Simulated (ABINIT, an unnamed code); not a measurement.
# H (I4/mmm): elastic constants by linear response, part 2 of 3

Wanted: the second derivatives of the energy of H (I4/mmm) by strain, field and displacement.

ABINIT 10.8.3; DFT LDA, scalar-relativistic, plane waves, PseudoDojo norm-conserving pseudopotentials.

So far. Step 5 (Linear response at Γ): The acoustic modes at Γ come out as far as 0.3 cm⁻¹ from zero, where they should vanish, a small numerical error; the Born charges miss their sum rule by 4.2e-6 e, which is good. The relaxed cell has a = 2.815, c = 3.861 Å (conventional setting).

### Step 6. Modes with the sum rule

anaddb reads the merged derivatives and imposes the acoustic sum rule. Relaxed-ion constants follow from the clamped ones, the internal strain and the force constants.

anaddb.abi

```
ddb_filepath "gamma_DDB"
output_file "anaddb.abo"
outdata_prefix "anaddb"
asr 1
chneut 1
enunit 2
eivec 1
nph1l 1
qph1l 0.0 0.0 0.0 1.0
dieflag 3
nph2l 3
qph2l 
    1.0 0.0 0.0 0.0
    0.0 0.0 1.0 0.0
    1.0 1.0 1.0 0.0
elaflag 3
instrflag 1
```

mrgddb.in

```
gamma_DDB
merged
2
dfpt_gammao_DS2_DDB
gso_DDB
```

Run with:

```console
$ mrgddb < mrgddb.in > mrgddb.log
$ OMP_NUM_THREADS=1 anaddb anaddb.abi > anaddb.log
```

anaddb.abo, the main output file:

```text
[banners, grids, parts of the stress and lines that vanish by symmetry left out]
-outvars_anaddb: echo values of input variables ----------------------

 Flags :
[...]
Dielectric Tensor and Effective Charges
[...]
Effective charge tensors after
[...]
Phonon wavevector (reduced coordinates) :  0.00000  0.00000  0.00000
 Phonon energies in Hartree :
[...]
Phonon energies in meV     :
-  0.000000E+00  0.000000E+00  0.000000E+00  2.672077E+01  2.672077E+01
-  5.052814E+02
 Phonon frequencies in cm-1    :
-  0.000000E+00  0.000000E+00  0.000000E+00  2.155176E+02  2.155176E+02
-  4.075369E+03
 Phonon frequencies in Thz     :
-  0.000000E+00  0.000000E+00  0.000000E+00  6.461054E+00  6.461054E+00
-  1.221765E+02
 Phonon energies in Kelvin  :
-  0.000000E+00  0.000000E+00  0.000000E+00  3.100817E+02  3.100817E+02
-  5.863547E+03
[...]
-  1  0.00000000E+00  1.23566745E-04  1.64958777E-02
-     0.00000000E+00  0.00000000E+00  0.00000000E+00
-  2  0.00000000E+00  1.23566745E-04  1.64958777E-02
-     0.00000000E+00  0.00000000E+00  0.00000000E+00
[...]
-  1  3.54086886E-07  1.64958776E-02 -1.23566745E-04
-     0.00000000E+00  0.00000000E+00  0.00000000E+00
-  2  3.54086886E-07  1.64958776E-02 -1.23566745E-04
-     0.00000000E+00  0.00000000E+00  0.00000000E+00
[...]
-  1  1.64963404E-02 -3.54091879E-07  0.00000000E+00
-     0.00000000E+00  0.00000000E+00  0.00000000E+00
-  2  1.64963404E-02 -3.54091879E-07  0.00000000E+00
-     0.00000000E+00  0.00000000E+00  0.00000000E+00
[...]
-  1  9.01945124E-05 -1.64960939E-02  0.00000000E+00
-     0.00000000E+00  0.00000000E+00  0.00000000E+00
-  2 -9.01945124E-05  1.64960939E-02  0.00000000E+00
-     0.00000000E+00  0.00000000E+00  0.00000000E+00
[...]
-  1  1.64960939E-02  9.01945124E-05  0.00000000E+00
-     0.00000000E+00  0.00000000E+00  0.00000000E+00
-  2 -1.64960939E-02 -9.01945124E-05  0.00000000E+00
-     0.00000000E+00  0.00000000E+00  0.00000000E+00
[...]
-     1          0.000000     0.000000     0.000000     0.000000
-     2          0.000000     0.000000     0.000000     0.000000
-     3          0.000000     0.000000     0.000000     0.000000
-     4          0.000000     0.000000     0.000000     0.000000
-     5          0.000000     0.000000     0.000000     0.000000
[...]
-   1     Real    0.0000E+00  0.0000E+00  0.0000E+00  0.0000E+00  0.0000E+00  0.0000E+00  0.0000E+00
[...]
-   2     Real    0.0000E+00  0.0000E+00  0.0000E+00  0.0000E+00  0.0000E+00  0.0000E+00  0.0000E+00
[...]
-   3     Real    0.0000E+00  0.0000E+00  0.0000E+00  0.0000E+00  0.0000E+00  0.0000E+00  0.0000E+00
[...]
-   4     Real    0.0000E+00  0.0000E+00  0.0000E+00  0.0000E+00  0.0000E+00  0.0000E+00  0.0000E+00
[...]
-   5     Real    0.0000E+00  0.0000E+00  0.0000E+00  0.0000E+00  0.0000E+00  0.0000E+00  0.0000E+00
[...]
Phonon at Gamma, with non-analyticity in the
[...]
Phonon energies in Hartree :
[...]
Phonon energies in meV     :
-  0.000000E+00  0.000000E+00  0.000000E+00  2.672077E+01  2.672077E+01
-  5.052814E+02
 Phonon frequencies in cm-1    :
-  0.000000E+00  0.000000E+00  0.000000E+00  2.155176E+02  2.155176E+02
-  4.075369E+03
 Phonon frequencies in Thz     :
-  0.000000E+00  0.000000E+00  0.000000E+00  6.461054E+00  6.461054E+00
-  1.221765E+02
 Phonon energies in Kelvin  :
-  0.000000E+00  0.000000E+00  0.000000E+00  3.100817E+02  3.100817E+02
-  5.863547E+03
[...]
-  1  0.00000000E+00  1.23566745E-04  1.64958777E-02
-     0.00000000E+00  0.00000000E+00  0.00000000E+00
-  2  0.00000000E+00  1.23566745E-04  1.64958777E-02
-     0.00000000E+00  0.00000000E+00  0.00000000E+00
[...]
-  1  3.54086886E-07  1.64958776E-02 -1.23566745E-04
-     0.00000000E+00  0.00000000E+00  0.00000000E+00
-  2  3.54086886E-07  1.64958776E-02 -1.23566745E-04
-     0.00000000E+00  0.00000000E+00  0.00000000E+00
[...]
Phonon at Gamma, with non-analyticity in the
[...]
Phonon energies in Hartree :
[...]
Phonon energies in meV     :
-  0.000000E+00  0.000000E+00  0.000000E+00  2.672077E+01  2.672077E+01
-  5.052814E+02
 Phonon frequencies in cm-1    :
-  0.000000E+00  0.000000E+00  0.000000E+00  2.155176E+02  2.155176E+02
-  4.075369E+03
 Phonon frequencies in Thz     :
-  0.000000E+00  0.000000E+00  0.000000E+00  6.461054E+00  6.461054E+00
-  1.221765E+02
 Phonon energies in Kelvin  :
-  0.000000E+00  0.000000E+00  0.000000E+00  3.100817E+02  3.100817E+02
-  5.863547E+03
[...]
Phonon at Gamma, with non-analyticity in the
[...]
Phonon energies in Hartree :
[...]
Phonon energies in meV     :
-  0.000000E+00  0.000000E+00  0.000000E+00  2.672077E+01  2.672077E+01
-  5.052814E+02
 Phonon frequencies in cm-1    :
-  0.000000E+00  0.000000E+00  0.000000E+00  2.155176E+02  2.155176E+02
-  4.075369E+03
 Phonon frequencies in Thz     :
-  0.000000E+00  0.000000E+00  0.000000E+00  6.461054E+00  6.461054E+00
-  1.221765E+02
 Phonon energies in Kelvin  :
-  0.000000E+00  0.000000E+00  0.000000E+00  3.100817E+02  3.100817E+02
-  5.863547E+03
[...]
-  1  3.54086886E-07  1.64958776E-02 -1.23566745E-04
-     0.00000000E+00  0.00000000E+00  0.00000000E+00
-  2  3.54086886E-07  1.64958776E-02 -1.23566745E-04
-     0.00000000E+00  0.00000000E+00  0.00000000E+00
[...]
-  1  1.64963404E-02 -3.54091879E-07  0.00000000E+00
-     0.00000000E+00  0.00000000E+00  0.00000000E+00
-  2  1.64963404E-02 -3.54091879E-07  0.00000000E+00
-     0.00000000E+00  0.00000000E+00  0.00000000E+00
[...]
-  1  9.01945124E-05 -1.64960939E-02  0.00000000E+00
-     0.00000000E+00  0.00000000E+00  0.00000000E+00
-  2 -9.01945124E-05  1.64960939E-02  0.00000000E+00
-     0.00000000E+00  0.00000000E+00  0.00000000E+00
[...]
-  1  1.64960939E-02  9.01945124E-05  0.00000000E+00
-     0.00000000E+00  0.00000000E+00  0.00000000E+00
-  2 -1.64960939E-02 -9.01945124E-05  0.00000000E+00
-     0.00000000E+00  0.00000000E+00  0.00000000E+00
[...]
Direction                     Dielectric constant
[...]
Elastic Tensor (clamped ion) (unit:10^2GP):
[...]
Elastic Tensor (relaxed ion) (unit:10^2GP):
[...]
0.0000000  -0.0000000   0.0000000  -0.0000000  15.3728873   0.0000003
  -0.0000002  -0.0000003   0.0000002   0.0000000   0.0000003  30.6785936
-
```

Read from the output:

* miss of the charge sum rule: 4.00e-6 e

No LO-TO term; unit eigenvectors of the mass-weighted matrix, from anaddb's displacements. Modes at Γ:

| mode | frequency (cm⁻¹) |
| --- | --- |
| 1 | 0.0 |
| 2 | 0.0 |
| 3 | 0.0 |
| 4 | 215.5 |
| 5 | 215.5 |
| 6 | 4075.4 |

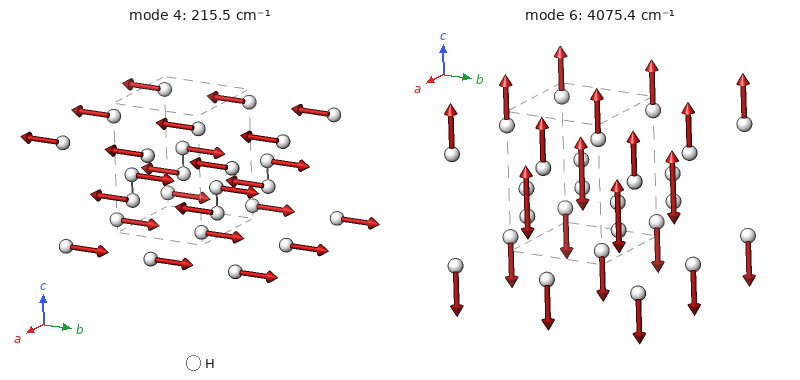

Displacement patterns of modes 4 and 6 at Γ; arrows are exaggerated. Bonds to atoms that aren't drawn are left out. 2×2×1 conventional cells are drawn. Some periodic images of atoms are drawn too.

The elastic tensors in this log are not taken as results: a check by finite strains did not confirm the stiffness within 3 %.

The rule moves no optical mode by more than 0.1 cm⁻¹.

### Step 7. Sum rules set otherwise (asr 0)

Without the rule the raw error of the acoustic modes shows.

anaddb.abi: that of step 6 with these lines changed.

```diff
@@ -3,4 +3,4 @@
 outdata_prefix "anaddb"
-asr 1
-chneut 1
+asr 0
+chneut 0
 enunit 2
```

mrgddb.in is that of step 6.

anaddb.abo, the main output file:

```text
[banners, grids, parts of the stress and lines that vanish by symmetry left out]
-outvars_anaddb: echo values of input variables ----------------------

 Flags :
[...]
Dielectric Tensor and Effective Charges
[...]
Effective charge tensors after
[...]
Phonon wavevector (reduced coordinates) :  0.00000  0.00000  0.00000
 Phonon energies in Hartree :
[...]
Phonon energies in meV     :
- -3.691685E-02 -3.691680E-02  3.431760E-02  2.672075E+01  2.672075E+01
-  5.052814E+02
 Phonon frequencies in cm-1    :
- -2.977545E-01 -2.977540E-01  2.767901E-01  2.155174E+02  2.155174E+02
-  4.075369E+03
 Phonon frequencies in Thz     :
- -8.926455E-03 -8.926442E-03  8.297958E-03  6.461048E+00  6.461048E+00
-  1.221765E+02
 Phonon energies in Kelvin  :
- -4.284023E-01 -4.284016E-01  3.982392E-01  3.100814E+02  3.100814E+02
-  5.863547E+03
[...]
-  1  8.01707575E-05  1.64961456E-02  0.00000000E+00
-     0.00000000E+00  0.00000000E+00  0.00000000E+00
-  2  8.01707575E-05  1.64961456E-02  0.00000000E+00
-     0.00000000E+00  0.00000000E+00  0.00000000E+00
[...]
-  1  1.64961456E-02 -8.01707575E-05  0.00000000E+00
-     0.00000000E+00  0.00000000E+00  0.00000000E+00
-  2  1.64961456E-02 -8.01707575E-05  0.00000000E+00
-     0.00000000E+00  0.00000000E+00  0.00000000E+00
[...]
-  1  2.18958932E-05 -1.64963259E-02  0.00000000E+00
-     0.00000000E+00  0.00000000E+00  0.00000000E+00
-  2 -2.18958932E-05  1.64963259E-02  0.00000000E+00
-     0.00000000E+00  0.00000000E+00  0.00000000E+00
[...]
-  1  1.64963259E-02  2.18958932E-05  0.00000000E+00
-     0.00000000E+00  0.00000000E+00  0.00000000E+00
-  2 -1.64963259E-02 -2.18958932E-05  0.00000000E+00
-     0.00000000E+00  0.00000000E+00  0.00000000E+00
[...]
-     1          0.000000     0.000003    -0.000000     0.000003
-     2          0.000003    -0.000000    -0.000000     0.000003
[...]
-     4          0.000000    -0.000000     0.000000     0.000000
-     5          0.000000     0.000000    -0.000000     0.000000
[...]
-   1     Real    0.0000E+00  0.0000E+00  0.0000E+00  0.0000E+00  0.0000E+00  0.0000E+00  0.0000E+00
[...]
-   2     Real    0.0000E+00  0.0000E+00  0.0000E+00  0.0000E+00  0.0000E+00  0.0000E+00  0.0000E+00
[...]
-   4     Real    0.0000E+00  0.0000E+00  0.0000E+00  0.0000E+00  0.0000E+00  0.0000E+00  0.0000E+00
[...]
-   5     Real    0.0000E+00  0.0000E+00  0.0000E+00  0.0000E+00  0.0000E+00  0.0000E+00  0.0000E+00
[...]
Phonon at Gamma, with non-analyticity in the
[...]
Phonon energies in Hartree :
[...]
Phonon energies in meV     :
- -3.691685E-02 -3.691364E-02  3.431760E-02  2.672075E+01  2.672075E+01
-  5.052814E+02
 Phonon frequencies in cm-1    :
- -2.977545E-01 -2.977286E-01  2.767901E-01  2.155174E+02  2.155174E+02
-  4.075369E+03
 Phonon frequencies in Thz     :
- -8.926455E-03 -8.925680E-03  8.297958E-03  6.461048E+00  6.461048E+00
-  1.221765E+02
 Phonon energies in Kelvin  :
- -4.284023E-01 -4.283651E-01  3.982392E-01  3.100814E+02  3.100814E+02
-  5.863547E+03
[...]
-  1  1.37707523E-06  1.64963404E-02  0.00000000E+00
-     0.00000000E+00  0.00000000E+00  0.00000000E+00
-  2  1.37707523E-06  1.64963404E-02  0.00000000E+00
-     0.00000000E+00  0.00000000E+00  0.00000000E+00
[...]
-  1  1.64963404E-02 -1.37707523E-06  0.00000000E+00
-     0.00000000E+00  0.00000000E+00  0.00000000E+00
-  2  1.64963404E-02 -1.37707523E-06  0.00000000E+00
-     0.00000000E+00  0.00000000E+00  0.00000000E+00
[...]
-  1  2.19446850E-05 -1.64963259E-02  0.00000000E+00
-     0.00000000E+00  0.00000000E+00  0.00000000E+00
-  2 -2.19446850E-05  1.64963259E-02  0.00000000E+00
-     0.00000000E+00  0.00000000E+00  0.00000000E+00
[...]
Phonon at Gamma, with non-analyticity in the
[...]
Phonon energies in Hartree :
[...]
Phonon energies in meV     :
- -3.691685E-02 -3.691680E-02  3.431801E-02  2.672075E+01  2.672075E+01
-  5.052814E+02
 Phonon frequencies in cm-1    :
- -2.977545E-01 -2.977540E-01  2.767935E-01  2.155174E+02  2.155174E+02
-  4.075369E+03
 Phonon frequencies in Thz     :
- -8.926455E-03 -8.926442E-03  8.298059E-03  6.461048E+00  6.461048E+00
-  1.221765E+02
 Phonon energies in Kelvin  :
- -4.284023E-01 -4.284016E-01  3.982440E-01  3.100814E+02  3.100814E+02
-  5.863547E+03
[...]
Phonon at Gamma, with non-analyticity in the
[...]
Phonon energies in Hartree :
[...]
Phonon energies in meV     :
- -3.691682E-02 -3.691487E-02  3.431776E-02  2.672075E+01  2.672075E+01
-  5.052814E+02
 Phonon frequencies in cm-1    :
- -2.977543E-01 -2.977385E-01  2.767914E-01  2.155174E+02  2.155174E+02
-  4.075369E+03
 Phonon frequencies in Thz     :
- -8.926449E-03 -8.925975E-03  8.297997E-03  6.461048E+00  6.461048E+00
-  1.221765E+02
 Phonon energies in Kelvin  :
- -4.284020E-01 -4.283792E-01  3.982410E-01  3.100814E+02  3.100814E+02
-  5.863547E+03
[...]
-  1  1.14994777E-02 -1.18275636E-02  0.00000000E+00
-     0.00000000E+00  0.00000000E+00  0.00000000E+00
-  2  1.14994777E-02 -1.18275636E-02  0.00000000E+00
-     0.00000000E+00  0.00000000E+00  0.00000000E+00
[...]
-  1  1.18275636E-02  1.14994777E-02  2.56829995E-07
-     0.00000000E+00  0.00000000E+00  0.00000000E+00
-  2  1.18275636E-02  1.14994777E-02  2.56829995E-07
-     0.00000000E+00  0.00000000E+00  0.00000000E+00
[...]
-  1  2.17932522E-05 -1.64963261E-02  0.00000000E+00
-     0.00000000E+00  0.00000000E+00  0.00000000E+00
-  2 -2.17932522E-05  1.64963261E-02  0.00000000E+00
-     0.00000000E+00  0.00000000E+00  0.00000000E+00
[...]
-  1  1.64963261E-02  2.17932522E-05  0.00000000E+00
-     0.00000000E+00  0.00000000E+00  0.00000000E+00
-  2 -1.64963261E-02 -2.17932522E-05  0.00000000E+00
-     0.00000000E+00  0.00000000E+00  0.00000000E+00
[...]
Direction                     Dielectric constant
[...]
Elastic Tensor (clamped ion) (unit:10^2GP):
[...]
Elastic Tensor (relaxed ion) (unit:10^2GP):
[...]
0.0000000  -0.0000000   0.0000000  -0.0000000  15.3728899   0.0000003
  -0.0000002  -0.0000003   0.0000002   0.0000000   0.0000003  30.6785936
-
```

Zone-centre frequencies as printed; negative means imaginary. Modes:

| mode | frequency (cm⁻¹) |
| --- | --- |
| 1 | -0.3 |
| 2 | -0.3 |
| 3 | 0.28 |
| 4 | 215.5 |
| 5 | 215.5 |
| 6 | 4075 |

The elastic tensors in this log are not taken as results: a check by finite strains did not confirm the stiffness within 3 %.

[end of part 2 of 3]

[Host names and launcher messages were left out of these logs when they were recorded.]

[Logs are printed without paths, hosts, clocks, repeated set-up lines and the standing remarks that a program may print on its own settings, such as how far it seeks lower states.]

[Hosts, paths, dates, database ids (printed as entryN), source tags and the programs' standing remarks are cut or masked in the printed files.]
